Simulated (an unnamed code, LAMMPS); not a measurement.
## How settings change the result for free surface of ionic liquid triethylsulfonium formate with water at 260 K (81 atoms)

One fixed geometry of free surface of ionic liquid triethylsulfonium formate with water at 260 K (81 atoms) is solved on a ladder of settings. A setting counts as converged where the r.m.s. difference of forces stays under 1 % of the r.m.s. force.

Method: Kohn-Sham DFT, PBE+D4, PAW (set soft_2), plane waves, in the unnamed code.

## (1) The starting structure

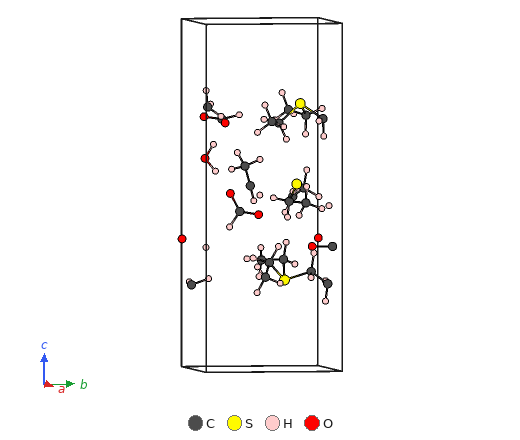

Start, viewed from the side, with the c axis up; carbon dark grey, sulfur yellow, hydrogen pink, oxygen red. Bonds to atoms that aren't drawn are left out. Some periodic images of atoms are drawn too.

The cell holds 81 atoms: 21 C, 3 S, 50 H and 7 O. Cell: a = 8.391 Å, b = 8.391 Å, c = 21.104 Å, α = 90.0°, β = 90.0°, γ = 90.0°. 3 triethylsulfonium, 3 formate, 1 H2O placed at random, at 1.08 g/cm³, as a film with 10 Å of vacuum; overlaps pushed apart, then 10 ps at 340 K with MMFF94 bonds, angles, torsions, charges and radii (Halgren, J. Comput. Chem. 17, 490 (1996)) in harmonic and 12-6 forms; SPC/E water (Berendsen, Grigera and Straatsma, J. Phys. Chem. 91, 6269 (1987)); charges of ions scaled by 0.8. Snapshot after 30 ps at 260 K and fixed volume. Vacuum lies along c.

What the set-up can't give: The network of contacts between molecules at the start is that of the classical potential that made the cell, and needn't be the one that DFT or experiment would give. Beside vacuum, support functions can miss their usual error bounds without a warning. Only the Γ point is sampled, in a cell whose shortest periodic width is 8 Å.

## (2) The classical run that made the cell

A classical potential makes the cell.

This step: classical MD, MMFF94 bonds, angles, torsions, charges and radii (Halgren, J. Comput. Chem. 17, 490 (1996)) in harmonic and 12-6 forms; SPC/E water (Berendsen, Grigera and Straatsma, J. Phys. Chem. 91, 6269 (1987)); charges of ions scaled by 0.8 (LAMMPS 22 Jul 2025 - Update 4).

Input file in.lmp:

```
# free surface of ionic liquid triethylsulfonium formate with water
units real
atom_style full
boundary p p p
bond_style harmonic
angle_style harmonic
dihedral_style opls
improper_style harmonic
special_bonds lj 0 0 0.5 coul 0 0 0.75
read_data data.lmp
neigh_modify delay 0 every 1 check yes one 4000
comm_modify cutoff 12.0
timestep 0.5
thermo_style custom step time temp pe press density
thermo_modify norm yes
# push overlapping molecules apart
pair_style soft 2.6
pair_coeff * * 0.0
variable a equal ramp(1,60)
fix ad all adapt 1 pair soft a * * v_a
velocity all create 340 229674 mom yes dist gaussian
fix lim all nve/limit 0.03
fix lan all langevin 340 340 50 229675 zero yes
thermo 1000
run 3000 post no
unfix ad
pair_style lj/cut/coul/long 7.6
pair_modify mix arithmetic
pair_coeff 1 1 0.0678 3.3680   # C
pair_coeff 2 2 0.2681 3.6400   # S
pair_coeff 3 3 0.0216 2.5400   # H
pair_coeff 4 4 0.0763 3.0960   # O
pair_coeff 5 5 0.0678 3.4070   # C
pair_coeff 6 6 0.1553 3.1660   # O
# [... 20 lines left out ...]
compute msd all msd com yes
thermo 7500
fix md all nvt temp 260 260 100
run 30000 post no
print "== T260: mean square displacement over the hold $(c_msd[4]:%.2f) A^2"
unfix md
uncompute msd
write_dump all custom T260.dump id type xs ys zs modify sort id
```

On the command line:

```sh
> lmp -in in.lmp -log none -nocite
```

Numbers of over 12 decimals in the logs are rounded to 6 here.

What it wrote:

```text
LAMMPS (22 Jul 2025 - Update 4)
Reading data file ...
  orthogonal box = (0 0 0) to (8.39065 8.39065 21.10407)
  81 atoms
  orthogonal box = (0 0 0) to (8.39065 8.39065 21.10407)
  74 bonds
  127 angles
  135 dihedrals
  3 impropers
WARNING: Bond/angle/dihedral extent > half of periodic box length
   Step          Time           Temp          PotEng         Press         Density
         0   0              340            0.14960813     2545.3904      0.57088143
      1000   500            349.70644      1.0064297      5757.6101      0.57088143
      2000   1000           365.34017      1.1688046      3429.2438      0.57088143
      3000   1500           304.42192      1.1402764      4123.6567      0.57088143
WARNING: Bond/angle/dihedral extent > half of periodic box length
3000 steps with 81 atoms
PPPM initialization ...
WARNING: System is not charge neutral, net charge = 3e-05
[... 33 lines left out ...]
10000 steps with 81 atoms
WARNING: Bond/angle/dihedral extent > half of periodic box length
   Step          Time           Temp          PotEng         Press         Density
[... 4 lines left out ...]
WARNING: Bond/angle/dihedral extent > half of periodic box length
5000 steps with 81 atoms
WARNING: Bond/angle/dihedral extent > half of periodic box length
   Step          Time           Temp          PotEng         Press         Density
[... 2 lines left out ...]
     30000   29000          280.63057     -1.3126019     -646.93625      0.57088143
     37500   36500          231.64153     -1.2965534      3686.9144      0.57088143
     45000   44000          249.6714      -1.3413077     -977.03296      0.57088143
     47000   46000          255.77701     -1.3043983     -243.49278      0.57088143
WARNING: Bond/angle/dihedral extent > half of periodic box length
30000 steps with 81 atoms
== T260: mean square displacement over the hold 27.45 A^2
```

The input also reads data.lmp (atoms, bonds and types; not printed here).

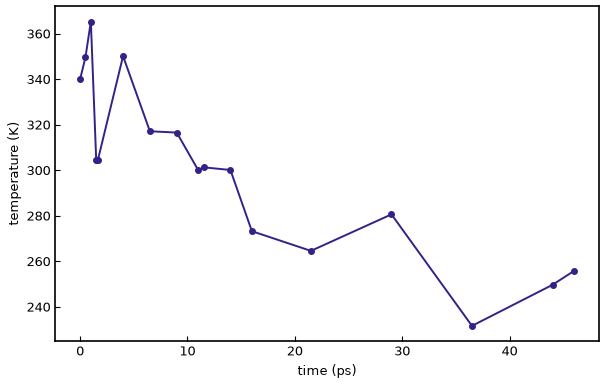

Temperature, plotted against time.

## (3) Plane-wave single point

The first run fixes the reference, at a cutoff of 420 eV.

Input file input.yaml:

```yaml
crystal:
  lattice:
    - [8.39065, 0.0, 0.0]
    - [0.0, 8.39065, 0.0]
    - [0.0, 0.0, 21.10407]
  atoms:
    - { symbol: C, position: [0.17091, 0.86539, 0.5269] }
    - { symbol: C, position: [0.0243, 0.8116, 0.49962] }
    - { symbol: S, position: [0.90165, 0.68276, 0.55077] }
    - { symbol: C, position: [0.74122, 0.65703, 0.49848] }
    - { symbol: C, position: [0.63009, 0.79872, 0.49173] }
    - { symbol: C, position: [0.00659, 0.50355, 0.5314] }
    - { symbol: C, position: [0.10334, 0.44642, 0.5896] }
    - { symbol: H, position: [0.25771, 0.77194, 0.51831] }
    - { symbol: H, position: [0.22074, 0.96794, 0.50227] }
    - { symbol: H, position: [0.15758, 0.89035, 0.57831] }
    - { symbol: H, position: [0.94983, 0.9113, 0.48871] }
    - { symbol: H, position: [0.0452, 0.75185, 0.45519] }
    - { symbol: H, position: [0.67699, 0.55266, 0.50783] }
    - { symbol: H, position: [0.79389, 0.63486, 0.45414] }
    - { symbol: H, position: [0.56346, 0.81604, 0.53754] }
    - { symbol: H, position: [0.54477, 0.76485, 0.45458] }
    - { symbol: H, position: [0.68859, 0.90564, 0.47573] }
    - { symbol: H, position: [0.91192, 0.41024, 0.51992] }
    - { symbol: H, position: [0.08232, 0.51559, 0.48956] }
    - { symbol: H, position: [0.01632, 0.40661, 0.62734] }
    - { symbol: H, position: [0.1727, 0.5439, 0.60967] }
    - { symbol: H, position: [0.18337, 0.33465, 0.58243] }
    - { symbol: C, position: [0.42596, 0.99631, 0.25518] }
    - { symbol: C, position: [0.49972, 0.86166, 0.2921] }
    - { symbol: S, position: [0.39599, 0.68435, 0.26643] }
    - { symbol: C, position: [0.23175, 0.70634, 0.32301] }
    - { symbol: C, position: [0.11674, 0.56545, 0.31975] }
    - { symbol: C, position: [0.51012, 0.55252, 0.31851] }
    - { symbol: C, position: [0.6594, 0.49698, 0.27946] }
    - { symbol: H, position: [0.45644, 0.97428, 0.20572] }
    - { symbol: H, position: [0.48022, 0.11196, 0.27354] }
    - { symbol: H, position: [0.30128, 0.00229, 0.26189] }
    - { symbol: H, position: [0.48411, 0.88459, 0.34501] }
    - { symbol: H, position: [0.62385, 0.83848, 0.2768] }
    - { symbol: H, position: [0.27156, 0.71891, 0.3727] }
    - { symbol: H, position: [0.15912, 0.80264, 0.30814] }
    - { symbol: H, position: [0.17588, 0.44798, 0.32446] }
    - { symbol: H, position: [0.02069, 0.57822, 0.35354] }
    - { symbol: H, position: [0.06874, 0.55675, 0.27159] }
    - { symbol: H, position: [0.53981, 0.61428, 0.3655] }
    - { symbol: H, position: [0.44101, 0.44577, 0.33088] }
    - { symbol: H, position: [0.72953, 0.59279, 0.26294] }
    - { symbol: H, position: [0.7417, 0.42423, 0.31082] }
    - { symbol: H, position: [0.61299, 0.44444, 0.23436] }
    - { symbol: C, position: [0.7917, 0.04963, 0.77196] }
    - { symbol: C, position: [0.78906, 0.89586, 0.73622] }
    - { symbol: S, position: [0.672, 0.75065, 0.77796] }
    - { symbol: C, position: [0.48411, 0.82603, 0.741] }
    - { symbol: C, position: [0.34725, 0.72222, 0.75523] }
    - { symbol: C, position: [0.69265, 0.59086, 0.72263] }
    - { symbol: C, position: [0.84814, 0.5108, 0.72983] }
    - { symbol: H, position: [0.67208, 0.0911, 0.77823] }
    - { symbol: H, position: [0.86304, 0.13433, 0.74628] }
    - { symbol: H, position: [0.83923, 0.02951, 0.82037] }
    - { symbol: H, position: [0.74822, 0.90883, 0.68492] }
    - { symbol: H, position: [0.9122, 0.84544, 0.73167] }
    - { symbol: H, position: [0.4594, 0.94895, 0.75987] }
    - { symbol: H, position: [0.49691, 0.82063, 0.68738] }
    - { symbol: H, position: [0.22995, 0.78263, 0.74134] }
    - { symbol: H, position: [0.35635, 0.61974, 0.7265] }
    - { symbol: H, position: [0.34332, 0.67637, 0.80414] }
    - { symbol: H, position: [0.67767, 0.64733, 0.67588] }
    - { symbol: H, position: [0.60096, 0.49696, 0.73227] }
    - { symbol: H, position: [0.85714, 0.45815, 0.7776] }
    - { symbol: H, position: [0.94803, 0.57948, 0.71628] }
    - { symbol: H, position: [0.82718, 0.40889, 0.69887] }
    - { symbol: O, position: [0.0202, 0.00013, 0.38025] }
    - { symbol: C, position: [0.87608, 0.95045, 0.37009] }
    - { symbol: O, position: [0.82111, 0.81084, 0.36983] }
    - { symbol: H, position: [0.77966, 0.03909, 0.36835] }
    - { symbol: O, position: [0.17599, 0.13381, 0.73375] }
    - { symbol: C, position: [0.27609, 0.24685, 0.72825] }
    - { symbol: O, position: [0.42362, 0.2438, 0.71964] }
    - { symbol: H, position: [0.22345, 0.3844, 0.73938] }
    - { symbol: O, position: [0.43617, 0.28007, 0.5171] }
    - { symbol: C, position: [0.4399, 0.34826, 0.46525] }
    - { symbol: O, position: [0.41047, 0.49215, 0.45516] }
    - { symbol: H, position: [0.45324, 0.27128, 0.4212] }
    - { symbol: O, position: [0.44002, 0.09296, 0.61852] }
    - { symbol: H, position: [0.45866, 0.15169, 0.65908] }
    - { symbol: H, position: [0.45888, 0.16627, 0.58192] }
kpoints:
  mp_grid: { grid: [1, 1, 1] }
hamiltonian:
  xc: pbe
  dispersion: d4
scf:
  occupations: { method: fixed }
output:
  forces: true
  populations: true
  dos:
    method: { smearing: { sigma: 0.15 } }
    de: 0.1
    projected: { site_lists: { C: [C], H: [H], O: [O], S: [S] } }
  eigenvalues: true
  write_density: true
  write_potential: true
  volumetric_format: npy
  elf: true
```

On the command line:

```sh
> dft run input.yaml --threads 4 --pin off --max-ram 8192MiB --backend cpu --events-out ev --progress --plain --runs-dir out
```

What it wrote:

```text
Engine: dft, aarch64-unknown-linux-gnu
Pseudopotentials: kind: paw
Pseudopotential: C, paw, valence charge 4, recommended cutoff 420 eV (normal), C.paw
Pseudopotential: S, paw, valence charge 6, recommended cutoff 420 eV (normal), S.paw
Pseudopotential: H, paw, valence charge 1, recommended cutoff 420 eV (normal), H.paw
Pseudopotential: O, paw, valence charge 6, recommended cutoff 420 eV (normal), O.paw
Functional definition: PBE
  parameter kappa = 0.804
  parameter beta = 0.066725
  exchange = pbe_x(kappa = kappa, mu = beta*pi^2/3)
  correlation = pbe_c(beta = beta)
Crystal: 81 atoms, lattice volume = 1485.790 Å³
Basis set: ecut = 420 eV, 28931 PW (Γ), exchange–correlation on 120×120×288 points (8 copies of the dense FFT grid, shifted against one another)
Bands: 178, of which v1, the nominal top of the filled ones, is band 97 counted from 1 (96 counted from 0)
Symmetry: 1 space group operations
Space group: P1 (ITA 1), of the structure as read, at distance tolerance 1.1e-4 Å
k-points: 1
Non-local potential: C, projectors of the file, l = 0: 2, l = 1: 2, l = 2: 1
Non-local potential: S, projectors of the file, l = 0: 2, l = 1: 2, l = 2: 2
Non-local potential: H, projectors of the file, l = 0: 2, l = 1: 1
Non-local potential: O, projectors of the file, l = 0: 2, l = 1: 2, l = 2: 1
PAW form: soft (Blöchl's): semilocal exchange-correlation on the pseudo side does not see the compensation charge
PAW one-centre angular grid: C, 110 points (default); XC on 64 Gauss nodes
PAW one-centre angular grid: S, 110 points (default); XC on 64 Gauss nodes
PAW one-centre angular grid: H, 110 points (default); XC on 64 Gauss nodes
PAW one-centre angular grid: O, 110 points (default); XC on 64 Gauss nodes
Initial density: superposition of atomic densities (neutral atoms: chi_scale 0, normalization atom), corrected by the library's trained network
Initial wavefunctions: pseudopotential atomic-orbital guess
Functional: x = pbe(κ = 0.804, μ = 0.219515), c = pbe(β = 0.066725)
SCF iter   1: F=—  HF=-12747.254911 eV  |F-HF|=—  |Δ(HF+E_count)|=         —  Δρ=5.29e-3  dr2=1.29e0  ethr=1.77e-3  ⟨swp⟩=5.0  Hψ=657  notcnv=0  defer=76
preconditioner: auto → Resta (q_TF=auto, 1.943 Å⁻¹)  ε∞=1.9  [insulator: Δε(μ)=3.262 eV  Ē_g=13.775 eV  n_scr=200 (ndim 8)  ℏωp=13.1 eV  f_vac=0.494  ε∞_Penn≈1.9  vacuum switching on, ρ_ref=1.4e-2 e/Å³]
SCF iter   2: F=—  HF=-12746.825547 eV  |F-HF|=—  |Δ(HF+E_count)|=   4.29e-1  Δρ=3.49e-3  dr2=2.02e-1  ethr=6.63e-4  ⟨swp⟩=2.0  Hψ=235  notcnv=0  defer=78
SCF iter   3: F=—  HF=-12746.783605 eV  |F-HF|=—  |Δ(HF+E_count)|=   4.19e-2  Δρ=1.86e-3  dr2=6.55e-2  ethr=1.04e-4  ⟨swp⟩=2.0  Hψ=302  notcnv=0  defer=79
SCF iter   4: F=—  HF=-12746.774101 eV  |F-HF|=—  |Δ(HF+E_count)|=   9.50e-3  Δρ=1.21e-3  dr2=2.13e-2  ethr=3.38e-5  ⟨swp⟩=3.0  Hψ=203  notcnv=0  defer=79
SCF iter   5: F=—  HF=-12746.771130 eV  |F-HF|=—  |Δ(HF+E_count)|=   2.97e-3  Δρ=3.76e-4  dr2=1.69e-3  ethr=1.10e-5  ⟨swp⟩=2.0  Hψ=302  notcnv=0  defer=79
SCF iter   6: F=—  HF=-12746.771063 eV  |F-HF|=—  |Δ(HF+E_count)|=   6.72e-5  Δρ=1.20e-4  dr2=1.46e-4  ethr=8.73e-7  ⟨swp⟩=2.0  Hψ=202  notcnv=0  defer=76
SCF iter   7: F=—  HF=-12746.771131 eV  |F-HF|=—  |Δ(HF+E_count)|=   6.75e-5  Δρ=5.41e-5  dr2=3.66e-5  ethr=7.53e-8  ⟨swp⟩=2.0  Hψ=201  notcnv=0  defer=75
SCF iter   8: F=—  HF=-12746.771603 eV  |F-HF|=—  |Δ(HF+E_count)|=   4.72e-4  Δρ=1.89e-5  dr2=3.90e-6  ethr=1.89e-8  ⟨swp⟩=2.0  Hψ=202  notcnv=0  defer=73
SCF iter   9: F=—  HF=-12746.771604 eV  |F-HF|=—  |Δ(HF+E_count)|=   1.59e-6  Δρ=6.25e-6  dr2=3.45e-7  ethr=2.01e-9  ⟨swp⟩=2.0  Hψ=202  notcnv=0  defer=73
SCF iter  10: F=-12746.771605 eV  HF=-12746.771605 eV  |F-HF|=2.42e-8  |Δ(HF+E_count)|=   3.01e-7  Δρ=1.93e-6  dr2=3.36e-8  ethr=5.15e-11  ⟨swp⟩=25.0  Hψ=1864  notcnv=0
SCF 1 converged in 10 iterations: F = -12746.771605 eV  dr2 = 3.36e-8
  greatest PAW one-centre occupation: 0.873 electrons in one spin orbital (limit 2), on the O atom at site 74 (counted from 0), in its partial waves of l = 0
WARN: The output density's exchange-correlation potential varies sharply where the density is thin. Do not read a vacuum level from v_tot or v_xc, or from such a field of the output density. On a cell that repeats whose density bears no net charge and no dipole along the vacuum's axis use v_es (v_loc + v_h of the components); [...]
SCF converged after 10 iterations
Free energy (F): -12746.771605 eV
Harris-Foulkes:  -12746.771605 eV  (|F-HF|=2.42e-8)
Internal energy: -12746.771605 eV  (E = F + TS)
E sigma→0 (E₀):  -12746.771605 eV
Fermi energy:    -1.469798 eV
--- Per-component energies (eV) ---
  E_band       = -1802.496304
  E_kinetic    = 4148.002622
  E_local      = -39566.886821  (includes V_loc(G=0)·N_el)
  E_nonlocal   = 1077.549888
  E_hartree    = 17863.807138
  E_xc         = -2262.721674
  E_vxc        = -2744.083105  (∫ρ·V_xc dr)
  E_paw        = -5023.344719  (= ΣΔE_a)
  E_vpaw       = -444.643412  (= ΣTr[D̂ρ^β])
  E_aug_tail   = -0.050084  (compensation charges beyond the density's cutoff)
  E_ewald      = 11020.009607
  E_disp       = -3.137561  (pairwise vdW)
  E_smearing   = -0.000000  (= −TS)
  E_closure    = 0.000000  (closes the sum)
  Σ components = -12746.771605   (vs F -12746.771605, Δ=0.00e0)
--- Forces (eV/Å), atoms counted from 1 ---
  atom   1  C      1.98604387    -0.01336952     1.63964829
  atom   2  C     -1.81955528     0.40094755    -0.54936794
  atom   3  S      1.02807557     0.16097679    -0.66995611
  atom   4  C     -0.80993608     1.61224472    -0.56405298
  atom   5  C     -0.85732693    -0.58477355     1.15311508
  atom   6  C      0.01094721    -2.76049130     0.90230798
  atom   7  C     -0.43319610    -1.73428327     0.54210472
  atom   8  H      0.66892947    -0.34258311     0.56084819
  atom   9  H     -0.22112583     0.45223422     0.01552351
  atom  10  H      0.50874193     0.21162414    -0.40753354
  atom  11  H     -0.84970140     0.62533893    -0.11572980
  atom  12  H     -0.42672420    -0.55543429    -0.45365912
  atom  13  H     -0.99565755    -1.49510764     1.03219448
  atom  14  H      0.91454322    -0.13643740    -1.57600903
[...]
atom  80  H     -0.26002766    -0.15903003    -0.66590641
  atom  81  H     -0.21299287    -0.48550531     0.69732285
  max |Σ_I F_I| component: 7.61e-5 eV/Å
--- Band table (eV) ---
  k-point 0: bands = ["-21.9265", "-21.8737", "-21.7134", "-20.0363", [... 162 levels ...], "6.7787", "6.8277", "6.8560", "6.9253", "6.9627", "6.9900", "7.0575", "7.1217", "7.2212", "7.2315", "7.2809", "7.3527"]
--- Löwdin populations: 81 sites ---
  site symbol       q [e]
     0      C      4.4589
     1      C      4.3183
     2      S      5.2104
[...]
80      H      0.6190
  spilling = 0.014722 (of n_electrons = 194.000000)
```

Elapsed: 11 s, on 4 threads of Arm Neoverse V2, shared host; peak memory 1.2 GiB.

The program notes that the exchange-correlation potential is rough where the density is thin.

Read from the output:

| Item | Value |
| --- | --- |
| free energy | -12746.7716 eV |
| free energy per atom | -157.3676 eV/atom |
| SCF cycles | 10 |
| r.m.s. force component | 0.8283 eV/Å |
| longest force | 3.013 eV/Å |
| Fermi energy | -1.47 eV |
| gap (highest filled to lowest empty level) | 2.114 eV |
| spilling of the projection | 0.01472 |

The r.m.s. force component of 0.83 eV/Å sets the scale for the differences below.

[end of part 1 of 4]

[Logs are printed without paths, hosts, clocks, repeated set-up lines and the standing remarks that a program may print on its own settings, such as how far it seeks lower states.]

[Hosts, paths, dates, database ids (printed as entryN), source tags and the programs' standing remarks are cut or masked in the printed files.]

[The MMFF94 radii named for the starting cell were scaled by 0.96; in molecules described by MMFF94, hydrogen bound to N, O or S took a small fixed 12-6 site in their place.]
